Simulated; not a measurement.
# C5H11F3Si: a spread of methods and bases

How do the results and run time of C5H11F3Si respond when the settings are drawn wide?

Program: an electronic-structure code, Gaussian basis. Level of theory: the settings change from run to run. These are calculated values, not measurements.

**1. The geometry**

The geometry comes from an earlier relaxation with PBE0-D4 in a triple-zeta def2 set; it is a stationary point, not always the lowest conformer.

SMILES `CC(C)(C)C[Si](F)(F)F`, 20 atoms, charge 0, spin multiplicity 1.

Atoms are counted from 1 here; the program's logs count them from 0.

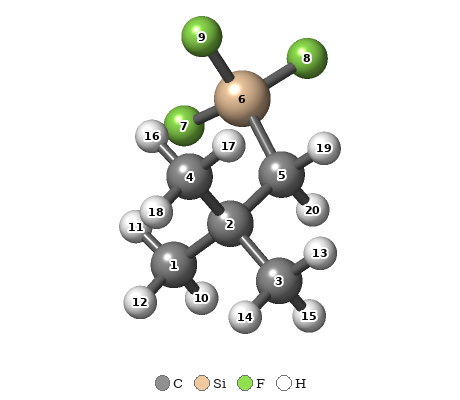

The structure; carbon grey, silicon light orange, fluorine green, hydrogen white; atoms are numbered from 1 in the order of the file.

**2. r2SCANh/def2-TZVPP**

Set apart from the defaults: density fitting with cc-pVTZ-jkfit, D4 dispersion.

File in.yaml:

```yaml
crystal:
  periodic: [false, false, false]
  atoms:
    - {symbol: C, position_ang: [0.149412, -1.054258, -1.230500]}
    - {symbol: C, position_ang: [0.392852, -0.358360, 0.106058]}
    - {symbol: C, position_ang: [1.868471, -0.495432, 0.476607]}
    - {symbol: C, position_ang: [-0.455326, -1.017374, 1.190578]}
    - {symbol: C, position_ang: [0.068290, 1.144021, 0.001846]}
    - {symbol: Si, position_ang: [-1.631463, 1.701351, -0.421630]}
    - {symbol: F, position_ang: [-2.133944, 1.195894, -1.832876]}
    - {symbol: F, position_ang: [-1.668485, 3.281278, -0.468777]}
    - {symbol: F, position_ang: [-2.725787, 1.255652, 0.628783]}
    - {symbol: H, position_ang: [0.731726, -0.588536, -2.030355]}
    - {symbol: H, position_ang: [-0.902719, -1.022773, -1.522495]}
    - {symbol: H, position_ang: [0.445892, -2.104483, -1.169518]}
    - {symbol: H, position_ang: [2.080687, -0.012206, 1.434290]}
    - {symbol: H, position_ang: [2.149225, -1.548544, 0.562009]}
    - {symbol: H, position_ang: [2.509191, -0.037159, -0.281782]}
    - {symbol: H, position_ang: [-1.520914, -0.986600, 0.951841]}
    - {symbol: H, position_ang: [-0.315611, -0.523803, 2.156282]}
    - {symbol: H, position_ang: [-0.171652, -2.066414, 1.307327]}
    - {symbol: H, position_ang: [0.311919, 1.637486, 0.951838]}
    - {symbol: H, position_ang: [0.726634, 1.609659, -0.743125]}
basis:
  gaussian: {orbitals: def2-TZVPP, fitting: {mean_field: cc-pVTZ-jkfit}}
hamiltonian: {xc: {name: r2SCANh}, dispersion: d4}
output: {forces: true}
```

The run is started by

```console
dft run in.yaml --threads 4 --pin off --events-out ev --progress --plain --max-ram 41984MiB --backend cuda --devices 0, --max-vram 37GiB
```

The log of the run, cut to the lines that bear on the results:

```text
Functional definition: r2SCANh
  name "r2SCANh"
  cite "Bursch, Neugebauer, Ehlert & Grimme, J. Chem. Phys. 156, 134105 (2022) doi:10.1063/5.0086040"
  cite "Furness, Kaplan, Ning, Perdew & Sun, J. Phys. Chem. Lett. 11, 8208 (2020) doi:10.1021/acs.jpclett.0c02405"
  cite "Furness, Kaplan, Ning, Perdew & Sun, J. Phys. Chem. Lett. 11, 9248 (2020) doi:10.1021/acs.jpclett.0c03077"
  parent r2scan
[...]
1083 factors; integrals over basis functions are off by at most 9.9e-1 eV
[...]
mean field -21397.53320828 eV, -786.3448416354 hartree, gradient 3.2e-5 eV, S^2 0.000000; 0 other end points of the search recorded, 0 dependent functions left out
[...]
reference -21397.53322142 eV, -786.3448421183 hartree; 41, 41 occupied and 403, 403 virtual orbitals, 1083 factors
Total energy: -21397.68535145 eV, -786.3504327938 hartree
Atom 0 at     0.149412    -1.054258    -1.230500 Å, force    -0.023496    -0.060628    -0.121656 eV/Å
Atom 1 at     0.392852    -0.358360     0.106058 Å, force     0.025945    -0.021972     0.006542 eV/Å
Atom 2 at     1.868471    -0.495432     0.476607 Å, force     0.143290    -0.025903     0.036219 eV/Å
Atom 3 at    -0.455326    -1.017374     1.190578 Å, force    -0.078105    -0.056991     0.097964 eV/Å
Atom 4 at     0.068290     1.144021     0.001846 Å, force    -0.067793     0.153251    -0.019241 eV/Å
Atom 5 at    -1.631463     1.701351    -0.421630 Å, force    -0.063839     0.023847    -0.015710 eV/Å
Atom 6 at    -2.133944     1.195894    -1.832876 Å, force     0.040398     0.033116     0.099728 eV/Å
Atom 7 at    -1.668485     3.281278    -0.468777 Å, force     0.006080    -0.116289     0.004388 eV/Å
Atom 8 at    -2.725787     1.255652     0.628783 Å, force     0.081832     0.028936    -0.071763 eV/Å
Atom 9 at     0.731726    -0.588536    -2.030355 Å, force    -0.038960    -0.026970     0.054927 eV/Å
Atom 10 at    -0.902719    -1.022773    -1.522495 Å, force     0.067835     0.001258     0.027720 eV/Å
Atom 11 at     0.445892    -2.104483    -1.169518 Å, force    -0.019504     0.074479    -0.000158 eV/Å
Atom 12 at     2.080687    -0.012206     1.434290 Å, force    -0.019318    -0.033166    -0.068137 eV/Å
Atom 13 at     2.149225    -1.548544     0.562009 Å, force    -0.022028     0.072444    -0.006564 eV/Å
Atom 14 at     2.509191    -0.037159    -0.281782 Å, force    -0.049292    -0.031298     0.051939 eV/Å
Atom 15 at    -1.520914    -0.986600     0.951841 Å, force     0.072275     0.001212     0.007166 eV/Å
Atom 16 at    -0.315611    -0.523803     2.156282 Å, force    -0.008825    -0.028659    -0.065897 eV/Å
Atom 17 at    -0.171652    -2.066414     1.307327 Å, force    -0.016716     0.074370    -0.011275 eV/Å
Atom 18 at     0.311919     1.637486     0.951838 Å, force    -0.002830    -0.031155    -0.052729 eV/Å
Atom 19 at     0.726634     1.609659    -0.743125 Å, force    -0.026950    -0.029881     0.046539 eV/Å
Dipole moment:     0.479610    -0.247854     0.121117 e Å
```

Run time: 4.3 s. Hardware: 1 × H100 (card shared with other runs) with 4 threads of AMD EPYC 7R13, shared host.

Largest force 0.169 eV/Å, dipole 2.66 D.

**3. revPBE/ANO-RCC-VTZP**

Options: density fitting with cc-pVTZ-jkfit, a point charge of 2.00 e beside it.

in.yaml: that of step 2 with these lines changed.

```diff
@@ -24,4 +24,3 @@
 basis:
-  gaussian: {orbitals: def2-TZVPP, fitting: {mean_field: cc-pVTZ-jkfit}}
-hamiltonian: {xc: {name: r2SCANh}, dispersion: d4}
-output: {forces: true}
+  gaussian: {orbitals: ANO-RCC-VTZP, fitting: {mean_field: cc-pVTZ-jkfit}, point_charges: [{charge: 2.00, position_ang: [6.264, 0.847, -0.208]}]}
+hamiltonian: {xc: {name: revPBE}}
```

The command is unchanged.

The log of the run:

```text
Functional definition: revPBE
  name "revPBE"
  cite "Zhang & Yang, Phys. Rev. Lett. 80, 890 (1998) doi:10.1103/PhysRevLett.80.890"
  cite "Perdew, Burke & Ernzerhof, Phys. Rev. Lett. 77, 3865 (1996) doi:10.1103/PhysRevLett.77.3865"
  parameter kappa = 1.245
  parameter beta = 0.06672455060314922
  exchange = pbe_x(kappa = kappa, mu = beta*pi^2/3)
  correlation = pbe_c(beta = beta)
1083 factors; integrals over basis functions are off by at most 4.1e-1 eV
mean field evaluation 1: about -21401.0398 eV, gradient 1.1e2 eV
mean field evaluation 2: about -21294.2402 eV, gradient 2.2e2 eV
mean field evaluation 4: about -21424.8457 eV, gradient 1.2e1 eV
mean field evaluation 8: about -21425.1121 eV, gradient 4.4e-1 eV
mean field evaluation 16: about -21425.1099 eV, gradient 4.7e-4 eV
mean field -21425.10994033 eV, -787.3582678460 hartree, gradient 2.5e-5 eV, S^2 0.000000; 0 other end points of the search recorded, 0 dependent functions left out
reference -21425.11006446 eV, -787.3582724079 hartree; 41, 41 occupied and 387, 387 virtual orbitals, 1083 factors
Total energy: -21425.11006446 eV, -787.3582724079 hartree
Relativity: scalar
```

Wall time 9.1 s (1 × H100 (card shared with other runs) with 4 threads of AMD EPYC 7R13, shared host).

**4. B97M-V/def2-mTZVP**

Options: the search for lower states set to off.

in.yaml: that of step 3 with these lines changed.

```diff
@@ -24,3 +24,4 @@
 basis:
-  gaussian: {orbitals: ANO-RCC-VTZP, fitting: {mean_field: cc-pVTZ-jkfit}, point_charges: [{charge: 2.00, position_ang: [6.264, 0.847, -0.208]}]}
-hamiltonian: {xc: {name: revPBE}}
+  gaussian: {orbitals: def2-mTZVP}
+hamiltonian: {xc: {name: B97M-V}}
+scf: {lower_state_search: off}
```

The run is started by

```console
dft run in.yaml --threads 4 --pin off --events-out ev --progress --plain --max-ram 41984MiB --backend cpu
```

The log of the run, cut to the lines that bear on the results:

```text
Functional definition: B97M-V
  name "B97M-V"
  cite "Mardirossian & Head-Gordon, J. Chem. Phys. 142, 074111 (2015) doi:10.1063/1.4907719"
  cite "Becke, J. Chem. Phys. 107, 8554 (1997) doi:10.1063/1.475007"
  cite "Vydrov & Van Voorhis, J. Chem. Phys. 133, 244103 (2010) doi:10.1063/1.3521275"
  # Of w^i u^j: cxij and so on, Table III.
[...]
  gx(w, u) = cx00 + cx01*u + cx02*u^2 + (cx10 + cx11*u)*w
  gss(w, u) = css00 + css02*u^2 + css10*w + (css32*w^3 + css42*w^4)*u^2
  gos(w, u) = cos00 + cos01*u + cos03*u^3 + cos10*w + cos32*w^3*u^2
[...]
      + integral(e_c_pw_mod_opposite_spin*gos(b97_w_opposite, b97_u_opposite)) + vv10(b, c)
[...]
2047 factors; their error is unknown
[...]
mean field -21399.32562543 eV, -786.4107117506 hartree, gradient 6.9e-6 eV, S^2 0.000000; 0 other end points of the search recorded, 0 dependent functions left out
reference -21399.32569922 eV, -786.4107144624 hartree; 41, 41 occupied and 166, 166 virtual orbitals, 2047 factors
Total energy: -21399.32569922 eV, -786.4107144624 hartree
Checks for a lower state left out: stability, starts, cluster_reference, orbital_swaps, neighbouring_geometries, increment
```

Run time: 9.5 s. Hardware: 4 threads of AMD EPYC 7R13, shared host.

**5. PBE/def2-mTZVP**

in.yaml: that of step 4 with these lines changed.

```diff
@@ -25,3 +25,3 @@
   gaussian: {orbitals: def2-mTZVP}
-hamiltonian: {xc: {name: B97M-V}}
-scf: {lower_state_search: off}
+hamiltonian: {xc: {name: PBE}}
+output: {forces: true}
```

Same command.

The log of the run, cut to the lines that bear on the results:

```text
Functional definition: PBE
  name "PBE"
  cite "Perdew, Burke & Ernzerhof, Phys. Rev. Lett. 77, 3865 (1996) doi:10.1103/PhysRevLett.77.3865"
  parent pbe
[...]
2047 factors; their error is unknown
[...]
mean field -21384.40718540 eV, -785.8624691917 hartree, gradient 1.7e-5 eV, S^2 0.000000; 0 other end points of the search recorded, 0 dependent functions left out
[...]
reference -21384.40723865 eV, -785.8624711487 hartree; 41, 41 occupied and 166, 166 virtual orbitals, 2047 factors
Total energy: -21384.40723865 eV, -785.8624711487 hartree
Atom 0 at     0.149412    -1.054258    -1.230500 Å, force     0.003914    -0.016463    -0.017760 eV/Å
Atom 1 at     0.392852    -0.358360     0.106058 Å, force    -0.004286    -0.007501    -0.001346 eV/Å
Atom 2 at     1.868471    -0.495432     0.476607 Å, force     0.027317     0.010869     0.006659 eV/Å
[...]
Atom 10 at    -0.902719    -1.022773    -1.522495 Å, force    -0.227428    -0.015302    -0.090208 eV/Å
Atom 11 at     0.445892    -2.104483    -1.169518 Å, force     0.061206    -0.246116    -0.010795 eV/Å
Atom 12 at     2.080687    -0.012206     1.434290 Å, force     0.074162     0.101691     0.219073 eV/Å
Atom 13 at     2.149225    -1.548544     0.562009 Å, force     0.085782    -0.235036     0.024848 eV/Å
Atom 14 at     2.509191    -0.037159    -0.281782 Å, force     0.169116     0.096202    -0.161176 eV/Å
Atom 15 at    -1.520914    -0.986600     0.951841 Å, force    -0.243082    -0.015143    -0.027036 eV/Å
Atom 16 at    -0.315611    -0.523803     2.156282 Å, force     0.016969     0.096061     0.233237 eV/Å
Atom 17 at    -0.171652    -2.066414     1.307327 Å, force     0.047489    -0.245090     0.045543 eV/Å
Atom 18 at     0.311919     1.637486     0.951838 Å, force     0.097392     0.104693     0.206928 eV/Å
Atom 19 at     0.726634     1.609659    -0.743125 Å, force     0.182596     0.098983    -0.141790 eV/Å
Dipole moment:     0.487191    -0.245131     0.122866 e Å
```

Wall time 5.5 s (4 threads of AMD EPYC 7R13, shared host).

Largest force 1.102 eV/Å, dipole 2.69 D.

**6. LC-wPBE/def2-mTZVPP**

This run has coordinates scaled by 1.05, a grid of angular degree 47, a point charge of 1.00 e beside it, relativity set to scalar, the search for lower states set to off.

File in.yaml:

```yaml
crystal:
  periodic: [false, false, false]
  atoms:
    - {symbol: C, position_ang: [0.156882, -1.106971, -1.292025]}
    - {symbol: C, position_ang: [0.412495, -0.376278, 0.111361]}
    - {symbol: C, position_ang: [1.961895, -0.520203, 0.500438]}
    - {symbol: C, position_ang: [-0.478092, -1.068243, 1.250107]}
    - {symbol: C, position_ang: [0.071705, 1.201222, 0.001938]}
    - {symbol: Si, position_ang: [-1.713036, 1.786419, -0.442712]}
    - {symbol: F, position_ang: [-2.240641, 1.255688, -1.924520]}
    - {symbol: F, position_ang: [-1.751909, 3.445342, -0.492216]}
    - {symbol: F, position_ang: [-2.862077, 1.318434, 0.660222]}
    - {symbol: H, position_ang: [0.768312, -0.617962, -2.131873]}
    - {symbol: H, position_ang: [-0.947855, -1.073911, -1.598620]}
    - {symbol: H, position_ang: [0.468186, -2.209707, -1.227993]}
    - {symbol: H, position_ang: [2.184721, -0.012816, 1.506004]}
    - {symbol: H, position_ang: [2.256687, -1.625971, 0.590110]}
    - {symbol: H, position_ang: [2.634651, -0.039017, -0.295871]}
    - {symbol: H, position_ang: [-1.596960, -1.035930, 0.999433]}
    - {symbol: H, position_ang: [-0.331391, -0.549993, 2.264096]}
    - {symbol: H, position_ang: [-0.180234, -2.169735, 1.372693]}
    - {symbol: H, position_ang: [0.327515, 1.719360, 0.999429]}
    - {symbol: H, position_ang: [0.762966, 1.690142, -0.780281]}
basis:
  gaussian: {orbitals: def2-mTZVPP, final_grid: {core_spheres: 20, valence_spheres: 16, degree: 47}, point_charges: [{charge: 1.00, position_ang: [6.125, 0.237, 0.411]}]}
hamiltonian: {xc: {name: LC-wPBE}, pseudopotentials: {relativity: scalar}}
scf: {lower_state_search: off}
output: {forces: true}
```

Launched as before.

The log of the run, cut to the lines that bear on the results:

```text
Functional definition: LC-wPBE
  name "LC-wPBE"
  cite "Vydrov & Scuseria, J. Chem. Phys. 125, 234109 (2006) doi:10.1063/1.2409292"
  cite "Heyd & Scuseria, J. Chem. Phys. 120, 7274 (2004) doi:10.1063/1.1668634"
  cite "Ernzerhof & Perdew, J. Chem. Phys. 109, 3313 (1998) doi:10.1063/1.476928"
  cite "Perdew, Burke & Ernzerhof, Phys. Rev. Lett. 77, 3865 (1996) doi:10.1103/PhysRevLett.77.3865"
  parent pbe
[...]
2258 factors; their error is unknown
770 factors; integrals over basis functions are off by at most 2.2e-5 eV
[...]
mean field -21416.67711402 eV, -787.0483671953 hartree, gradient 6.6e-6 eV, S^2 0.000000; 0 other end points of the search recorded, 0 dependent functions left out
[...]
reference -21416.67711403 eV, -787.0483671955 hartree; 41, 41 occupied and 208, 208 virtual orbitals, 2258 factors
Total energy: -21416.67711403 eV, -787.0483671955 hartree
Relativity: scalar
[...]
Atom 12 at     2.184721    -0.012816     1.506004 Å, force    -0.429385    -0.702244    -1.377627 eV/Å
Atom 13 at     2.256687    -1.625971     0.590110 Å, force    -0.524898     1.548965    -0.143290 eV/Å
Atom 14 at     2.634651    -0.039017    -0.295871 Å, force    -1.038073    -0.611745     0.951296 eV/Å
Atom 15 at    -1.596960    -1.035930     0.999433 Å, force     1.673354     0.006382     0.290632 eV/Å
Atom 16 at    -0.331391    -0.549993     2.264096 Å, force    -0.194412    -0.710945    -1.499862 eV/Å
Atom 17 at    -0.180234    -2.169735     1.372693 Å, force    -0.412013     1.603381    -0.227136 eV/Å
Atom 18 at     0.327515     1.719360     0.999429 Å, force    -0.440143    -0.777763    -1.405515 eV/Å
Atom 19 at     0.762966     1.690142    -0.780281 Å, force    -1.047728    -0.729968     1.062988 eV/Å
Dipole moment:     0.225429    -0.300185     0.124229 e Å
Checks for a lower state left out: stability, starts, cluster_reference, orbital_swaps, neighbouring_geometries, increment
```

It took 14 s on 4 threads of AMD EPYC 7R13, shared host.

Largest force 2.399 eV/Å, dipole 1.90 D.

(Continued in part 2 of 2.)
